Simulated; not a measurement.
# Ti: a listed cell, distorted in several ways

A set of self-consistent runs on Ti under random distortions, further strains and shifts, distortions that keep the symmetry, to map its energy surface near the listed cell.

Method: DFT PBEsol, scalar-relativistic, plane waves, PAW.

1 further run of the same task is left out (set aside as unsound or not needed).

## (1) The structure to begin with

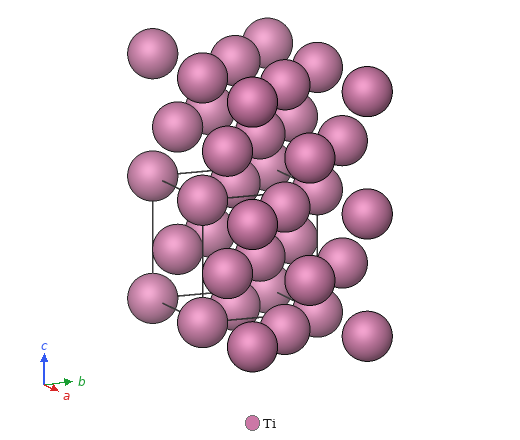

The starting structure, seen slightly off an axis (titanium pink). 2×1×2 cells are drawn. Atoms on the faces are drawn again on the opposite ones. The cell drawn here is the conventional one.

Structure file:

```xyz
1
Lattice="0.0000 2.0300 2.0300 2.0300 0.0000 2.0300 2.0300 2.0300 0.0000" Properties=species:S:1:pos:R:3 pbc="T T T"
Ti    0.0000    0.0000    0.0000
```

The structure comes from the Crystallography Open Database.

## (2) A change within the space group

What differs from the listed cell: strain xx, yy, zz, yz, xz, xy = -0.3, -0.3, -0.3, +0.0, +0.0, +0.0 %.

The input, input.yaml:

```yaml
crystal:
  lattice:
    - [0.0, 2.0243566, 2.0243566]
    - [2.0243566, 0.0, 2.0243566]
    - [2.0243566, 2.0243566, 0.0]
  atoms:
    - { symbol: Ti, position: [0.0, 0.0, 0.0] }
basis:
  ecutwfc: 420
kpoints:
  mp_grid: { grid: [18, 18, 18] }
hamiltonian:
  xc: pbesol
scf:
  occupations: { method: gaussian, width: 0.1 }
output:
  forces: true
  stress: true
  eigenvalues: true
  populations: true
```

Command:

```sh
$ dft run input.yaml --threads 1 --pin off --max-ram 1331MiB --backend cpu --events-out ev --progress --plain --runs-dir out
```

The log of the run, shortened:

```text
Warning: RAYON_NUM_THREADS=1 ignored (pool sized by the plan → 1); use --threads N
[...]
Pseudopotentials: kind: paw
Pseudopotential: Ti, paw, valence charge 12, recommended cutoff 420 eV (normal), Ti.paw
Functional definition: PBEsol
[...]
Crystal: 1 atoms, lattice volume = 16.592 Å³
Basis set: ecut = 420 eV, 331 PW (Γ), exchange–correlation on 40×40×40 points (8 copies of the dense FFT grid, shifted against one another)
Bands: 10, of which v1, the nominal top of the filled ones, is band 6 counted from 1 (5 counted from 0)
Symmetry: 48 space group operations
Space group: Fm-3m (ITA 225), of the structure as read, at distance tolerance 2.6e-5 Å
k-points: 195 of 5832
[...]
SCF iter   1: F=—  HF=-2473.846166 eV  |F-HF|=—  |Δ(HF+E_count)|=         —  Δρ=6.74e-3  dr2=5.47e-3  ethr=1.77e-3  ⟨swp⟩=4.3  Hψ=10152  notcnv=0
[...]
SCF iter   6: F=-2473.844312 eV  HF=-2473.844312 eV  |F-HF|=0.00e0  |Δ(HF+E_count)|=  2.54e-10  Δρ=3.79e-7  dr2=1.02e-11  ethr=2.92e-11  ⟨swp⟩=1.5  Hψ=5781  notcnv=0
[...]
SCF converged after 6 iterations
Free energy (F): -2473.844312 eV
[...]
E sigma→0 (E₀):  -2473.840095 eV
Entropy (-TS):   -0.008434 eV (-8.434 meV/atom)
Fermi energy:    13.873366 eV
[...]
--- Forces (eV/Å), atoms counted from 1 ---
  atom   1  Ti    -0.00000000     0.00000000     0.00000000
[...]
--- Stress (GPa, compression-positive) ---
        0.607090       0.000000       0.000000
        0.000000       0.607090       0.000000
        0.000000      -0.000000       0.607090
  P = ⅓ Tr σ = 0.6071 GPa (6.071 kbar)
--- Band table (eV; the first three rows and the last of 195) ---
  k-point 0: bands = ["-42.4827", "-18.3963", "-18.3963", "-18.3963", "7.6952", "14.7811", "14.7811", "14.7811", "16.5179", "16.5179"]
[...]
--- Löwdin populations: 1 site ---
  site symbol       q [e]
     0     Ti     11.8715
  spilling = 0.010705 (of n_electrons = 12.000000)
```

Run time: 5.1 s. Hardware: 1 thread of an x86-64 CPU, shared host; peak memory 0.34 GiB.

Site by site:

```csv
atom,Löwdin electrons
Ti1,11.87
```

## (3) A change within a subgroup

The change: strain xx, yy, zz, yz, xz, xy = +7.6, +1.8, +2.7, -4.0, +0.2, +0.6 %.

The input, input.yaml:

```yaml
crystal:
  lattice:
    - [0.0161588, 1.9848731, 2.0031837]
    - [2.1870408, -0.0683095, 2.087652]
    - [2.196663, 2.0789636, -0.0779317]
  atoms:
    - { symbol: Ti, position: [0.0, 0.0, 0.0] }
basis:
  ecutwfc: 420
kpoints:
  mp_grid: { grid: [16, 14, 14] }
hamiltonian:
  xc: pbesol
scf:
  occupations: { method: gaussian, width: 0.1 }
output:
  forces: true
  stress: true
  eigenvalues: true
```

Command:

```sh
$ dft run input.yaml --threads 1 --pin off --max-ram 1331MiB --backend cpu --events-out ev --progress --plain --runs-dir out
```

The log of the run, shortened:

```text
Warning: RAYON_NUM_THREADS=1 ignored (pool sized by the plan → 1); use --threads N
[...]
[... 3 set-up lines as earlier in the session ...]
[...]
Crystal: 1 atoms, lattice volume = 18.779 Å³
Basis set: ecut = 420 eV, 353 PW (Γ), exchange–correlation on 40×48×48 points (8 copies of the dense FFT grid, shifted against one another)
Bands: 10, of which v1, the nominal top of the filled ones, is band 6 counted from 1 (5 counted from 0)
Symmetry: 2 space group operations
Space group: P-1 (ITA 2), of the structure as read, at distance tolerance 2.7e-5 Å
k-points: 1572 of 3136
[...]
SCF iter   1: F=—  HF=-2473.747041 eV  |F-HF|=—  |Δ(HF+E_count)|=         —  Δρ=7.34e-3  dr2=8.84e-3  ethr=1.77e-3  ⟨swp⟩=4.4  Hψ=83683  notcnv=0
[...]
SCF iter   6: F=-2473.744068 eV  HF=-2473.744068 eV  |F-HF|=8.69e-10  |Δ(HF+E_count)|=   1.54e-9  Δρ=2.60e-6  dr2=1.28e-9  ethr=1.24e-10  ⟨swp⟩=2.0  Hψ=47780  notcnv=0
[...]
SCF converged after 6 iterations
Free energy (F): -2473.744068 eV
[...]
E sigma→0 (E₀):  -2473.739255 eV
Entropy (-TS):   -0.009625 eV (-9.625 meV/atom)
Fermi energy:    11.945969 eV
[...]
--- Forces (eV/Å), atoms counted from 1 ---
  atom   1  Ti     0.00000000     0.00000000     0.00000000
[...]
--- Stress (GPa, compression-positive) ---
      -11.850022      -0.615694      -0.199950
       -0.615694     -10.342335       3.654111
       -0.199950       3.654111     -10.669345
  P = ⅓ Tr σ = -10.9539 GPa (-109.539 kbar)
--- Band table (eV; the first three rows and the last of 1572) ---
  k-point 0: bands = ["-44.6303", "-20.7165", "-20.6843", "-20.6075", "6.0620", "12.4345", "12.5551", "13.3050", "14.0491", "14.4856"]
[...]
```

Wall time 37 s (1 thread of an x86-64 CPU, shared host); peak memory 0.62 GiB.

## (4) Random moves and strain, cell strained

Against the listed cell: strain xx, yy, zz, yz, xz, xy = +3.6, +4.9, +1.2, +1.4, +0.2, +0.7 %.

The input, input.yaml:

```yaml
crystal:
  lattice:
    - [0.0166866, 2.1569156, 2.0834905]
    - [2.1065919, 0.0419804, 2.0581967]
    - [2.1169855, 2.1420154, 0.0315868]
  atoms:
    - { symbol: Ti, position: [0.0, 0.0, 0.0] }
basis:
  ecutwfc: 420
kpoints:
  mp_grid: { grid: [16, 16, 16] }
hamiltonian:
  xc: pbesol
scf:
  occupations: { method: gaussian, width: 0.1 }
output:
  forces: true
  stress: true
  eigenvalues: true
```

Command:

```sh
$ dft run input.yaml --threads 1 --pin off --max-ram 1331MiB --backend cpu --events-out ev --progress --plain --runs-dir out
```

The log of the run, shortened:

```text
Warning: RAYON_NUM_THREADS=1 ignored (pool sized by the plan → 1); use --threads N
[...]
[... 3 set-up lines as earlier in the session ...]
[...]
Crystal: 1 atoms, lattice volume = 18.397 Å³
Basis set: ecut = 420 eV, 339 PW (Γ), exchange–correlation on 48×40×48 points (8 copies of the dense FFT grid, shifted against one another)
Bands: 10, of which v1, the nominal top of the filled ones, is band 6 counted from 1 (5 counted from 0)
[... 1 set-up line as earlier in the session ...]
Space group: P-1 (ITA 2), of the structure as read, at distance tolerance 2.6e-5 Å
k-points: 2052 of 4096
[...]
SCF iter   1: F=—  HF=-2473.788666 eV  |F-HF|=—  |Δ(HF+E_count)|=         —  Δρ=7.17e-3  dr2=8.09e-3  ethr=1.77e-3  ⟨swp⟩=4.4  Hψ=108639  notcnv=0
[...]
SCF iter   6: F=-2473.785928 eV  HF=-2473.785928 eV  |F-HF|=2.14e-10  |Δ(HF+E_count)|=   1.04e-8  Δρ=1.75e-6  dr2=3.19e-10  ethr=3.26e-10  ⟨swp⟩=2.0  Hψ=67694  notcnv=0
[...]
SCF converged after 6 iterations
Free energy (F): -2473.785928 eV
[...]
E sigma→0 (E₀):  -2473.781163 eV
Entropy (-TS):   -0.009530 eV (-9.530 meV/atom)
Fermi energy:    12.251685 eV
[...]
--- Forces (eV/Å), atoms counted from 1 ---
  atom   1  Ti     0.00000000     0.00000000     0.00000000
[...]
--- Stress (GPa, compression-positive) ---
       -9.508213      -0.613208      -0.157288
       -0.613208     -10.001709      -1.349484
       -0.157288      -1.349484      -8.845509
  P = ⅓ Tr σ = -9.4518 GPa (-94.518 kbar)
--- Band table (eV; the first three rows and the last of 2052) ---
  k-point 0: bands = ["-44.2913", "-20.3360", "-20.3160", "-20.3003", "6.3103", "12.9074", "13.0843", "13.2937", "14.4716", "14.7275"]
[...]
```

It took 54 s on 1 thread of an x86-64 CPU, shared host; peak memory 0.71 GiB.

## (5) A distortion that keeps the symmetry

Against the listed cell: strain xx, yy, zz, yz, xz, xy = -2.5, -2.5, -2.5, +0.0, +0.0, +0.0 %.

The input, input.yaml:

```yaml
crystal:
  lattice:
    - [0.0, 1.9801635, 1.9801635]
    - [1.9801635, 0.0, 1.9801635]
    - [1.9801635, 1.9801635, 0.0]
  atoms:
    - { symbol: Ti, position: [0.0, 0.0, 0.0] }
basis:
  ecutwfc: 420
kpoints:
  mp_grid: { grid: [18, 18, 18] }
hamiltonian:
  xc: pbesol
scf:
  occupations: { method: gaussian, width: 0.1 }
output:
  forces: true
  stress: true
  eigenvalues: true
  populations: true
```

Command:

```sh
$ dft run input.yaml --threads 1 --pin off --max-ram 1331MiB --backend cpu --events-out ev --progress --plain --runs-dir out
```

The log of the run, shortened:

```text
Warning: RAYON_NUM_THREADS=1 ignored (pool sized by the plan → 1); use --threads N
[...]
[... 3 set-up lines as earlier in the session ...]
[...]
Crystal: 1 atoms, lattice volume = 15.529 Å³
Basis set: ecut = 420 eV, 307 PW (Γ), exchange–correlation on 40×40×40 points (8 copies of the dense FFT grid, shifted against one another)
Bands: 10, of which v1, the nominal top of the filled ones, is band 6 counted from 1 (5 counted from 0)
[... 1 set-up line as earlier in the session ...]
Space group: Fm-3m (ITA 225), of the structure as read, at distance tolerance 2.5e-5 Å
k-points: 195 of 5832
[...]
SCF iter   1: F=—  HF=-2473.814813 eV  |F-HF|=—  |Δ(HF+E_count)|=         —  Δρ=6.80e-3  dr2=4.92e-3  ethr=1.77e-3  ⟨swp⟩=4.4  Hψ=10103  notcnv=0
[...]
SCF iter   6: F=-2473.813126 eV  HF=-2473.813126 eV  |F-HF|=4.55e-13  |Δ(HF+E_count)|=  2.28e-10  Δρ=4.34e-7  dr2=1.21e-11  ethr=1.32e-11  ⟨swp⟩=1.3  Hψ=5813  notcnv=0
[...]
SCF converged after 6 iterations
Free energy (F): -2473.813126 eV
[...]
E sigma→0 (E₀):  -2473.809316 eV
Entropy (-TS):   -0.007620 eV (-7.620 meV/atom)
Fermi energy:    14.993593 eV
[...]
--- Forces (eV/Å), atoms counted from 1 ---
  atom   1  Ti     0.00000000     0.00000000     0.00000000
[...]
--- Stress (GPa, compression-positive) ---
        9.190848      -0.000000      -0.000000
        0.000000       9.190848       0.000000
       -0.000000       0.000000       9.190848
  P = ⅓ Tr σ = 9.1908 GPa (91.908 kbar)
--- Band table (eV; the first three rows and the last of 195) ---
  k-point 0: bands = ["-41.2570", "-17.0733", "-17.0733", "-17.0733", "8.6888", "15.9338", "15.9338", "15.9338", "17.8365", "17.8365"]
[...]
--- Löwdin populations: 1 site ---
  site symbol       q [e]
     0     Ti     11.8859
  spilling = 0.009506 (of n_electrons = 12.000000)
```

Wall time 4.8 s (1 thread of an x86-64 CPU, shared host); peak memory 0.34 GiB.

Site by site:

```csv
atom,Löwdin electrons
Ti1,11.89
```

## (6) A distortion that keeps the symmetry

The change: strain xx, yy, zz, yz, xz, xy = -3.2, -3.2, -3.2, +0.0, +0.0, +0.0 %.

The input, input.yaml:

```yaml
crystal:
  lattice:
    - [0.0, 1.9655069, 1.9655069]
    - [1.9655069, 0.0, 1.9655069]
    - [1.9655069, 1.9655069, 0.0]
  atoms:
    - { symbol: Ti, position: [0.0, 0.0, 0.0] }
basis:
  ecutwfc: 420
kpoints:
  mp_grid: { grid: [18, 18, 18] }
hamiltonian:
  xc: pbesol
scf:
  occupations: { method: gaussian, width: 0.1 }
output:
  forces: true
  stress: true
  eigenvalues: true
```

Command:

```sh
$ dft run input.yaml --threads 1 --pin off --max-ram 1331MiB --backend cpu --events-out ev --progress --plain --runs-dir out
```

The log of the run, shortened:

```text
Warning: RAYON_NUM_THREADS=1 ignored (pool sized by the plan → 1); use --threads N
[...]
[... 3 set-up lines as earlier in the session ...]
[...]
Crystal: 1 atoms, lattice volume = 15.186 Å³
Basis set: ecut = 420 eV, 307 PW (Γ), exchange–correlation on 40×40×40 points (8 copies of the dense FFT grid, shifted against one another)
Bands: 10, of which v1, the nominal top of the filled ones, is band 6 counted from 1 (5 counted from 0)
[... 2 set-up lines as earlier in the session ...]
k-points: 195 of 5832
[...]
SCF iter   1: F=—  HF=-2473.791733 eV  |F-HF|=—  |Δ(HF+E_count)|=         —  Δρ=6.89e-3  dr2=4.95e-3  ethr=1.77e-3  ⟨swp⟩=4.4  Hψ=10116  notcnv=0
[...]
SCF iter   6: F=-2473.790008 eV  HF=-2473.790008 eV  |F-HF|=0.00e0  |Δ(HF+E_count)|=  2.80e-10  Δρ=4.88e-7  dr2=1.39e-11  ethr=1.16e-11  ⟨swp⟩=1.3  Hψ=5200  notcnv=0
[...]
SCF converged after 6 iterations
Free energy (F): -2473.790008 eV
[...]
E sigma→0 (E₀):  -2473.786387 eV
Entropy (-TS):   -0.007242 eV (-7.242 meV/atom)
Fermi energy:    15.385441 eV
[...]
--- Forces (eV/Å), atoms counted from 1 ---
  atom   1  Ti    -0.00000000     0.00000000     0.00000000
[...]
--- Stress (GPa, compression-positive) ---
       12.504967      -0.000000      -0.000000
        0.000000      12.504967      -0.000000
        0.000000       0.000000      12.504967
  P = ⅓ Tr σ = 12.5050 GPa (125.050 kbar)
--- Band table (eV; the first three rows and the last of 195) ---
  k-point 0: bands = ["-40.8334", "-16.6117", "-16.6117", "-16.6117", "9.0435", "16.3346", "16.3346", "16.3346", "18.2961", "18.2961"]
[...]
```

Run time: 3.9 s. Hardware: 1 thread of an x86-64 CPU, shared host; peak memory 0.33 GiB.

[end of part 1 of 2]
